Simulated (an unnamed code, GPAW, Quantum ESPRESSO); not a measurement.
# Angle-resolved view of monolayer H-TaSe2, part 2 of 6

Wanted: the bands by layer, the work function or ionisation potential, and valence spectra of monolayer H-TaSe2. The plain 1×1 cell leaves out the charge-density wave that the real sheet forms.

From the literature, measured:
- Band energy, first non-dispersive CDW state, below Fermi level: 0.3 eV (ARPES; MBE monolayer on bilayer graphene; Weak non-dispersive feature seen near graphene K point, overlapping graphene pi bands; charge-density-wave phase on a substrate.). “Controlling structure and interfacial interaction of monolayer TaSe2 on bilayer graphene”, 2024, arxiv:2407.19207.
- Band energy, lower non-dispersive band, below Fermi level: 0.9 eV (ARPES; MBE-grown monolayer on bilayer graphene; 10 K; Weak non-dispersive state, seen in the graphene K-point spectrum and overlapping graphene pi bands; charge density wave phase). “Controlling structure and interfacial interaction of monolayer TaSe2 on bilayer graphene”, 2024, pmc:11018566.

unnamed code, Quantum ESPRESSO 7.5 and GPAW 26.7.0; DFT, PBEsol, plane-wave PAW, default files, scalar-relativistic (the session's first sound run).

So far: Set-up; Layer-resolved bands, DOS and potential.

### Step 2. Layer-resolved bands, DOS and potential (continued)

This run's widths, added to any smearing of the DOS itself: Gaussian 0.35 eV, Lorentzian 0.2 eV. Intensity against binding energy, zero at the Fermi level; values in % of the maximum within 13 eV:

```
binding energy (eV)  21.2 eV  60 eV  1486.7 eV  5950 eV
                 -1     1.89   2.31       1.55    0.856
                  0     40.9   58.2       31.0     17.4
                  1     57.1   53.3       50.1     25.8
                  2     62.0   67.8       52.1     27.7
                  3     52.2   53.7       45.4     24.2
                  4     56.4   59.0       52.1     29.5
                  5     45.2   48.5       41.4     23.8
                  6     5.37   5.62       5.08     2.97
                  7     1.00   1.17       1.02    0.628
                  8    0.527  0.718      0.649    0.443
                  9    0.337  0.621      0.597    0.467
                 10    0.238  0.778      0.805    0.716
                 11    0.178   1.81       1.97     1.91
                 12        -   47.4       50.6     50.1
                 13        -   32.4       41.0     42.4
                 14        -   7.86       11.1     11.9
                 15        -  0.759      0.919    0.924
```

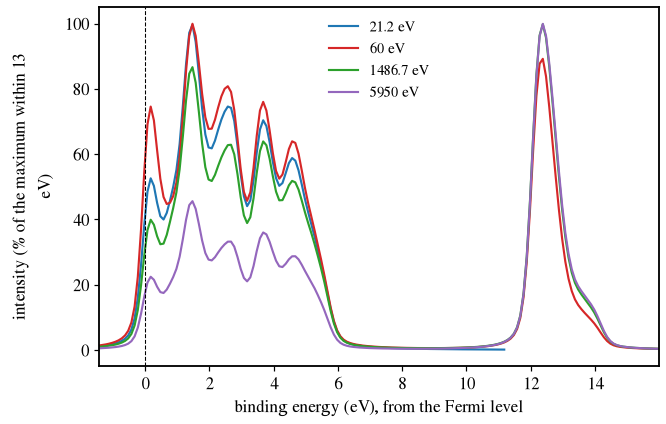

Intensity, plotted against binding energy.

Maxima picked by a test of local sharpness, so broad peaks and shoulders can be missing; peaks within 0.45 eV of a curve's cut are left out. Valence peaks, by row:

```
photon energy (eV)  binding energy (eV)  height (% of the maximum within 13 eV)  main shell  its share (%)
              21.2                  4.6                                   58.92       Se 4p          49.94
              21.2                  3.7                                   70.47       Se 4p          52.43
              21.2                  2.6                                   74.82       Ta 5d          50.98
              21.2                 1.45                                     100       Se 4p          56.63
              21.2                  0.2                                   52.73       Ta 5d          81.93
                60                12.35                                   89.81       Se 4s          66.45
                60                  4.6                                   64.19       Ta 5d          73.47
                60                 3.65                                   76.07       Ta 5d          70.97
                60                 2.55                                   80.85       Ta 5d          76.35
                60                 1.45                                     100       Ta 5d          69.32
                60                  0.2                                   74.59       Ta 5d          92.89
              1487                12.35                                     100       Se 4s          85.54
              1487                  4.6                                   51.94       Se 4p          54.37
              1487                  3.7                                    64.1       Se 4p          55.32
              1487                 2.65                                   63.18       Se 4p          56.46
              1487                 1.45                                   87.04       Se 4p          62.43
              1487                  0.2                                   40.05       Ta 5d          75.63
              5950                12.35                                     100       Se 4s          91.43
              5950                 4.65                                   28.87       Se 4p          45.82
              5950                  3.7                                   36.16       Se 4p          46.44
              5950                 2.65                                   33.39       Se 4p          50.58
              5950                 1.45                                   45.78       Se 4p          56.21
              5950                  0.2                                   22.53       Ta 5d          77.15
```

From the Fermi level. Planar mean, electrostatic potential against z:

```
z (Å)  planar mean, electrostatic potential (eV)
    0                                       5.42
    1                                       5.42
    2                                       5.42
    3                                       5.42
    4                                       5.41
    5                                       5.39
    6                                       4.86
    7                                      -2.53
    8                                      -4.92
    9                                      -14.4
   10                                      -5.70
   11                                      -3.72
   12                                       3.86
   13                                       5.34
   14                                       5.41
   15                                       5.42
   16                                       5.42
   17                                       5.42
   18                                       5.42
```

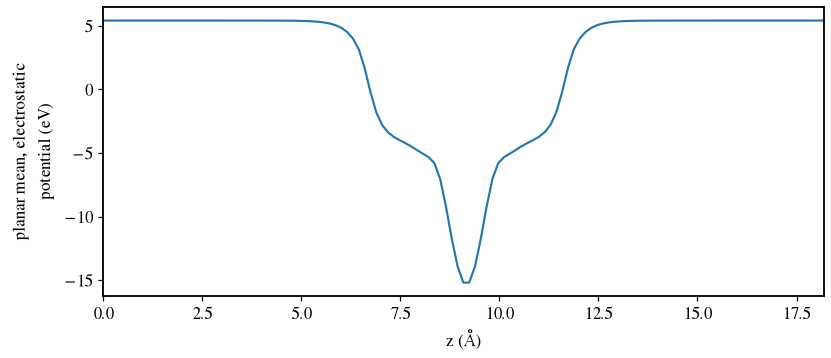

Planar mean, electrostatic potential against z.

The intensity has structure finer than the step of the table below, so its rows give means over 2 eV, whole bins alone (the curve runs from -16.0 to 1.43 eV). Peaks (eV: height): Se K-beta valence -2.1: 100.0; Se K-beta valence, E along x -2.4: 97.4; Se K-beta valence, E along y -2.4: 97.3; Se K-beta valence, E along z -1.8: 109; Se L3-N1 -12.5: 99.9.

Shapes are the site's partial DOS without matrix elements, which overweights lines from ligand s bands. The intensity by emission energy less the core level's binding energy, zero at the Fermi level; means over each step; values in % of the unpolarised maximum:

```
emission energy less the core level's binding energy (eV)  Se K-beta valence  Se K-beta valence, E along x  Se K-beta valence, E along y  Se K-beta valence, E along z  Se L3-N1  Ta L-beta5
                                                      -14               3.23                          3.15                          3.15                          3.37      34.5        15.0
                                                      -12               4.56                          4.51                          4.52                          4.65      68.1        20.6
                                                      -10               5.98                          5.99                          5.99                          5.93      7.88        21.2
                                                       -8               12.5                          12.8                          12.8                          12.0      2.32        29.8
                                                       -6               40.1                          41.6                          41.6                          37.2      3.04        54.7
                                                       -4               84.8                          83.7                          83.7                          86.9      5.97        87.0
                                                       -2               96.6                          92.7                          92.6                           104      3.34        97.8
                                                        0               50.6                          46.9                          46.9                          57.2      1.25        73.8
```

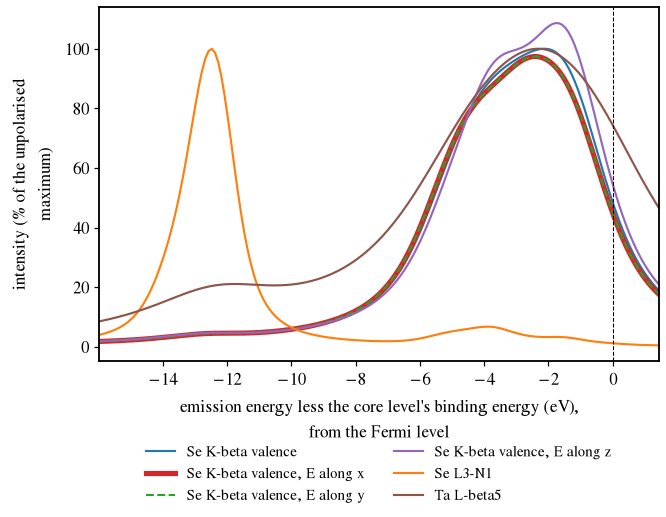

Intensity against emission energy less the core level's binding energy.

Window up to 6.0 eV. Shell moments, by row:

```
element  shell  occupied states an atom  centre of occupied part (eV)  rms width of occupied part (eV)  centre up to the window's top (eV)  rms width up to the window's top (eV)
     Se     4s                    1.801                        -11.78                            2.705                              -10.74                                  4.741
     Se     4p                    4.272                        -2.887                            1.784                              -1.292                                  3.265
     Ta     6s                   0.6195                        -8.175                            4.604                              -2.406                                  7.382
     Ta    6p*                   0.2779                        -3.507                            3.368                               3.592                                  3.536
     Ta     5d                    3.891                        -3.333                            3.203                              0.5609                                  3.973
```

The spectra weight each projected shell by its atomic cross section (Dirac–Hartree–Slater) and angular factor, for linear light with the analyser at 54.7° from the polarisation. Broadening, on top of any smearing of the DOS itself: a Gaussian of 0.35 eV and a Lorentzian of 0.2 eV plus 0 times the binding energy (full widths), Fermi edge at 300 K. Each atom is damped by exp[−depth/(λ cos θ)], θ = 60° from the normal, λ from the universal curve. The files freeze Ta 4f, so the spectra stop above those lines. Curves are cut 10 eV under the photon energy, above any shell that the free atom's threshold puts out of reach, or at the lower edge of the window: 11.2 eV at 21.2 eV, 16 eV at 60 eV, 16 eV at 1486.7 eV and 16 eV at 5950 eV. A star in tables and legends marks shells that hold the states left over by the projection (1.1 % of the filled ones), a stand-in for orbitals that the files don't project on. Dipole terms alone, which is rough above 3 keV; no background, satellites or final-state effects.

Share of each shell in the spectrum's area (%), by photon energy:

```
shell  21.2 eV  60 eV  1486.7 eV  5950 eV
Se 4s      0.0   16.2       26.5     42.0
Se 4p     49.7   18.8       40.2     28.2
Ta 6s      0.0    0.3        0.9      2.2
Ta 5d     50.1   64.5       32.2     27.3
```

Cross sections used, in Mb an electron:

```
shell  21.2 eV  60 eV  1486.7 eV  5950 eV
Se 4s        -  0.091     0.0011   6.6e-5
Se 4p      2.0  0.044     6.9e-4   1.9e-5
Ta 6s    0.025  0.013     2.3e-4   2.0e-5
Ta 5d      5.2   0.43     0.0012   4.0e-5
```

Regions along c: top from 10.4 to 14.8 Å, middle from 8.6 to 9.8 Å.

States with weight above 0.08 nearest the zero at S of the zone, within the window kept, -5.7 to 4.9 eV (levels that the program groups as degenerate share a row):

```
E (eV)  weight, total  weight, top  weight, middle  spin
 -2.45           1.00         0.23            0.19  down
 -2.45           1.00         0.23            0.19    up
 -1.59           1.00         0.30            0.13  down
 -1.59           1.00         0.30            0.13    up
 -0.73           1.00         0.33            0.09  down
 -0.73           1.00         0.33            0.09    up
 -0.38           1.00         0.14            0.45  down
 -0.38           1.00         0.14            0.45    up
  3.45           1.00         0.03            0.82  down
  3.45           1.00         0.03            0.82    up
```

States with weight above 0.08 nearest the zero at Γ of the zone, within the window kept, -5.7 to 4.9 eV (levels that the program groups as degenerate share a row):

```
E (eV)  weight, total  weight, top  weight, middle  spin
 -1.82           1.00         0.13            0.48  down
 -1.82           1.00         0.13            0.48    up
 -1.68           1.00         0.32            0.07  down
 -1.68           1.00         0.32            0.07    up
 -0.70           1.00         0.21            0.21  down
 -0.70           1.00         0.21            0.21    up
 -0.69           1.00         0.21            0.21  down
 -0.69           1.00         0.21            0.21    up
  0.61           1.00         0.19            0.29  down
  0.61           1.00         0.19            0.29    up
```

States with weight above 0.08 nearest the zero at N of the zone, within the window kept, -5.7 to 4.9 eV (levels that the program groups as degenerate share a row):

```
E (eV)  weight, total  weight, top  weight, middle  spin
 -2.44           1.00         0.23            0.19  down
 -2.44           1.00         0.23            0.19    up
 -1.60           1.00         0.30            0.13  down
 -1.60           1.00         0.30            0.13    up
 -0.72           1.00         0.33            0.09  down
 -0.72           1.00         0.33            0.09    up
 -0.38           1.00         0.14            0.45  down
 -0.38           1.00         0.14            0.45    up
  3.44           1.00         0.03            0.82  down
  3.44           1.00         0.03            0.82    up
```

States with weight above 0.08 nearest the zero at P of the zone, within the window kept, -5.7 to 4.9 eV (levels that the program groups as degenerate share a row):

```
E (eV)  weight, total  weight, top  weight, middle  spin
 -2.44           1.00         0.23            0.19  down
 -2.44           1.00         0.23            0.19    up
 -1.60           1.00         0.30            0.13  down
 -1.60           1.00         0.30            0.13    up
 -0.72           1.00         0.33            0.09  down
 -0.72           1.00         0.33            0.09    up
 -0.38           1.00         0.14            0.45  down
 -0.38           1.00         0.14            0.45    up
  3.44           1.00         0.03            0.82  down
  3.44           1.00         0.03            0.82    up
```

The largest force component on a free atom is 0.018 eV/Å, so the atoms are at rest for these settings too. The starting moments died away, so the state found is non-magnetic. At the Fermi level the DOS is 2.60 states/eV a cell, and on the broadened curves Ta 5d holds 70 % of the total there.

### Step 3. With spin–orbit coupling

This step: DFT, PBEsol, plane-wave PAW, default files, with spin-orbit coupling (unnamed code).

Spin–orbit coupling splits and shifts levels of heavy atoms, so the bands are solved again with spinors.

Input file input.yaml:

```yaml
crystal:
  lattice:
    - [3.3890469311, -0.0102612908, 0.0]
    - [1.704682095, 2.9291301354, 0.0]
    - [0.0, 0.0, 18.32838834]
  atoms:
    - { symbol: Se, position: [0.8337272495, 0.8337272495, 0.5914413257] }
    - { symbol: Ta, position: [0.5005455011, 0.5005455011, 0.5], spin: 0.6, spin_axis: [0, 0, -1] }
    - { symbol: Se, position: [0.8337272495, 0.8337272495, 0.4085586743] }
magnetization:
  noncollinear: true
  spin_orbit: true
kpoints:
  mp_grid: { grid: [12, 12, 1] }
  band_path:
    path:
      - [[0.5, 0.0, 0.0], [0.0, 0.0, 0.0], [0.5, 0.5, 0.0]]
      - [[0.5, -0.5, 0.0], [0.0, 0.0, 0.0]]
    npoints: 20
scf:
  occupations: { method: fermi_dirac, width: 0.02 }
  n_extra_bands: 16
hamiltonian:
  xc: pbesol
  pseudopotentials: { kind: paw_fr }
output:
  forces: true
  write_potential: true
  volumetric_format: []
  fatbands: true
```

Run with:

```
$ dft run input.yaml --threads 4 --pin off --max-ram 12288MiB --backend cpu --events-out ev --progress --plain --runs-dir out
```

Numbers of over 12 decimals in the logs are rounded to 6 here.

The program printed:

```text
[...]
Crystal: 3 atoms, lattice volume = 182.266 Å³
Basis set: ecut = 420 eV, 3553 PW (Γ), exchange–correlation on 48×48×250 points (8 copies of the dense FFT grid, shifted against one another)
Bands: 61, of which v1, the nominal top of the filled ones, is band 45 counted from 1 (44 counted from 0)
Symmetry: 2 space group operations + 2 with time reversal
[...]
k-points: 78 of 144 (time reversal used)
Projection manifold: j_resolved (fully-relativistic pseudo-atomic orbitals)
[...]
Starting moments: Σ|m| = 0.6 μB on 1 of 3 sites
[...]
SCF iter   8: F=—  HF=-20679.792123 eV  |F-HF|=—  |Δ(HF+E_count)|=   3.82e-4  Δρ=1.80e-3  dr2=6.41e-6  dr2_m=1.35e-3  ethr=3.06e-8  |M|=1.28e-1 ∫|m|=1.34e-1 μB  |m|>n=1.5e-1 m-floor=1.5e-1 τ_xc=8.7e-5 mc-row=1.5e-1 uncertified=5825  β_m=0.30  ⟨swp⟩=2.5  Hψ=8282  notcnv=0  defer=628
[...]
spin-set hold released at iteration 8 (site moments contracting): the magnetisation degrees of freedom join the quasi-Newton model from the next iteration; the mixer history was flushed
SCF iter   9: F=—  HF=-20679.792446 eV  |F-HF|=—  |Δ(HF+E_count)|=   3.23e-4  Δρ=1.41e-3  dr2=3.67e-6  dr2_m=8.29e-4  ethr=1.42e-8  |M|=1.19e-1 ∫|m|=1.25e-1 μB  |m|>n=1.4e-1 m-floor=1.4e-1 τ_xc=8.1e-5 mc-row=1.4e-1 uncertified=5727  β_m=0.65  ⟨swp⟩=2.8  Hψ=8073  notcnv=0  defer=628
[...]
SCF iter  18: F=-20679.793540 eV  HF=-20679.793540 eV  |F-HF|=1.09e-11  |Δ(HF+E_count)|=   5.05e-8  Δρ=1.35e-7  dr2=7.68e-12  dr2_m=7.78e-12  ethr=3.03e-12  |M|=3.62e-5 ∫|m|=3.68e-5 μB  |m|>n=0.0e0 m-floor=0.0e0 τ_xc=3.2e-10 mc-row=0.0e0  ⟨swp⟩=11.6  Hψ=30027  notcnv=0
[...]
SCF 1 converged in 18 iterations: F = -20679.793540 eV  dr2 = 7.68e-12
[...]
NSCF: frozen V_eff on 62 k-points
WARN: The output density's exchange-correlation potential varies sharply where the density is thin. Do not read a vacuum level from v_tot or v_xc, or from such a field of the output density. On a cell that repeats whose density bears no net charge and no dipole along the vacuum's axis use v_es (v_loc + v_h of the components); under efield.dipole_correction with no amplitude use v_es + v_field, which holds any externa [...]
SCF converged after 18 iterations
Magnetization: |M| = 0.0000 μB,  M = (+0.0000, -0.0000, +0.0000) μB
Absolute magnetization: 0.0000 μB (∫|m|, with the PAW one-centre terms)
  site 0: m = (+0.0000, +0.0000, +0.0000) μB, |m| = 0.0000 μB  (R = 1.06 Å)
  site 1: m = (+0.0000, -0.0000, +0.0000) μB, |m| = 0.0000 μB  (R = 1.06 Å)
  site 2: m = (-0.0000, -0.0000, +0.0000) μB, |m| = 0.0000 μB  (R = 1.06 Å)
Free energy (F): -20679.793540 eV
[...]
Internal energy: -20679.789516 eV  (E = F + TS)
E sigma→0 (E₀):  -20679.791528 eV
Entropy (-TS):   -0.004023 eV (-1.341 meV/atom)
Fermi energy:    0.572165 eV
[...]
--- Forces (eV/Å), atoms counted from 1 ---
  atom   1  Se     0.00379570     0.00217505     0.03804773
  atom   2  Ta    -0.00759148    -0.00435016    -0.00000000
  atom   3  Se     0.00379570     0.00217505    -0.03804773
  max |Σ_I F_I| component: 9.35e-8 eV/Å
--- Band table (eV; the first three rows and the last of 78) ---
  k-point 0: bands = [... 41 lower, -0.3683, -0.0296, -0.0296, 1.1580, 1.1580, 3.7978, 3.7978, 3.9656, ... 12 higher]
  k-point 1: bands = [... 41 lower, -0.4607, -0.1547, -0.1542, 1.1040, 1.1040, 3.6410, 3.6420, 3.7734, ... 12 higher]
  k-point 2: bands = [... 41 lower, -0.8042, -0.4263, -0.4258, 0.8622, 0.8624, 3.2531, 3.2542, 3.6892, ... 12 higher]
  k-point 77: bands = [... 41 lower, -0.7641, -0.3353, -0.1293, 0.9514, 0.9680, 3.3125, 3.3677, 3.5641, ... 12 higher]
```

Run time: 3.6 min. Hardware: 4 threads of Intel Xeon at 2.70GHz, shared host; peak memory 2 GiB; 14 min of CPU time.

Numbers from this step:

```
free energy               : -20679.7935 eV
energy at zero smearing   : -20679.7915 eV
smearing term TS          : 0.004023 eV
Fermi energy              : 0.5722 eV
symmetry operations       : 2
work function, upper face : 5.339 eV
work function, lower face : 5.339 eV
```

Electronic bands along the path, in eV, zero at the Fermi level; # counts the bands kept:

```
    point     #8     #9    #10    #11    #12   #13   #14   #15
        S  -1.71  -0.82  -0.82  -0.38  -0.38  3.31  3.31  3.72
        Γ  -0.94  -0.60  -0.60   0.59   0.59  3.23  3.23  3.39
        N  -1.72  -0.82  -0.82  -0.39  -0.39  3.31  3.31  3.72
jump to P  -1.72  -0.82  -0.82  -0.39  -0.39  3.31  3.31  3.72
        Γ  -0.94  -0.60  -0.60   0.59   0.59  3.23  3.23  3.39
```

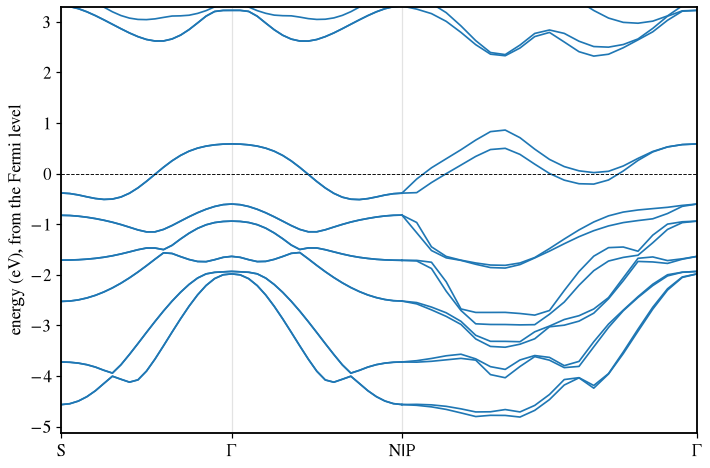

Electronic bands along the path.

The two runs compared:

```
                      quantity  this run  base run  difference
work function, upper face (eV)    5.3386    5.4159     -0.0773
work function, lower face (eV)    5.3386    5.4159     -0.0773
```

The two runs differ clearly in the work function, upper face: 5.34 eV against 5.42 eV.

No moment survives the cycle: this start ends non-magnetic.

[end of part 2 of 6]

[Logs are printed without paths, hosts, clocks, repeated set-up lines and the standing remarks that a program may print on its own settings, such as how far it seeks lower states.]

[Hosts, paths, dates, database ids (printed as entryN), source tags and the programs' standing remarks are cut or masked in the printed files.]

[Maps of the electrostatic potential energy from the unnamed code leave out the sawtooth potential of an applied field or a dipole correction, so their vacuum need not be flat; work functions include it.]
